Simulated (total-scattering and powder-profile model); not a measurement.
# How small crystallites broaden the lines of Ag₃Sb

Ag₃Sb, orthorhombic, space group Pmm2 (No. 25), a = 2.990 Å, b = 4.820 Å and c = 5.225 Å. The lines were simulated for Cu Kα₁ and Kα₂ radiation with everything equal but the crystallites: large ones, ones of 100 nm and 5 nm, and ones with a microstrain of 0.1 %. The left panel shows the shape that the simulation gives one line, without its neighbours; the right one shows the widths of all lines. All widths are those of the Kα₁ line alone; the Kα₂ line beside it widens the peak that is measured.

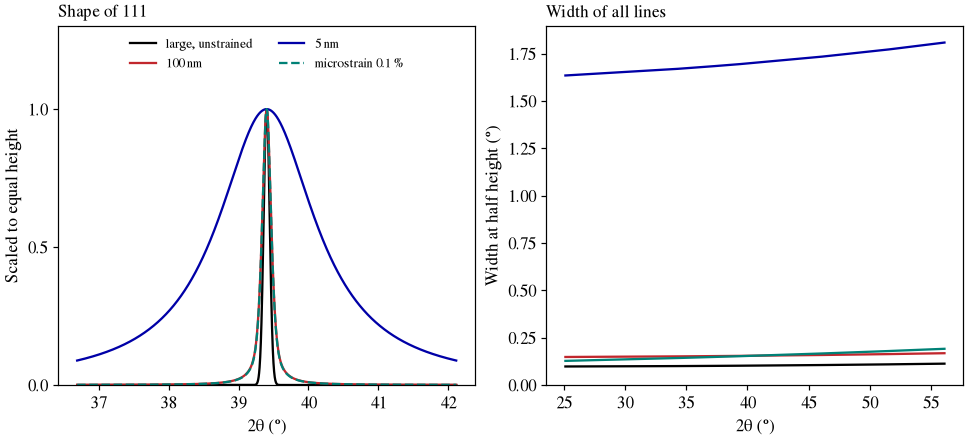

(111) at 39.4° is 0.102° wide for large, unstrained crystallites, which is the instrument's share, and 1.695° for crystallites of 5 nm. Scherrer's formula D = 0.9λ/(β cos θ), with the difference of 1.593° as β, gives 5.3 nm, close to the 5 nm put in. Microstrain, a spread of the lattice constants, broadens lines by 4ε tan θ and so acts most at high angles (0.127° to 0.191° wide over this range at 0.1 %), while the size broadens them by 1/cos θ, nearly evenly at low angles. That difference tells the two apart.
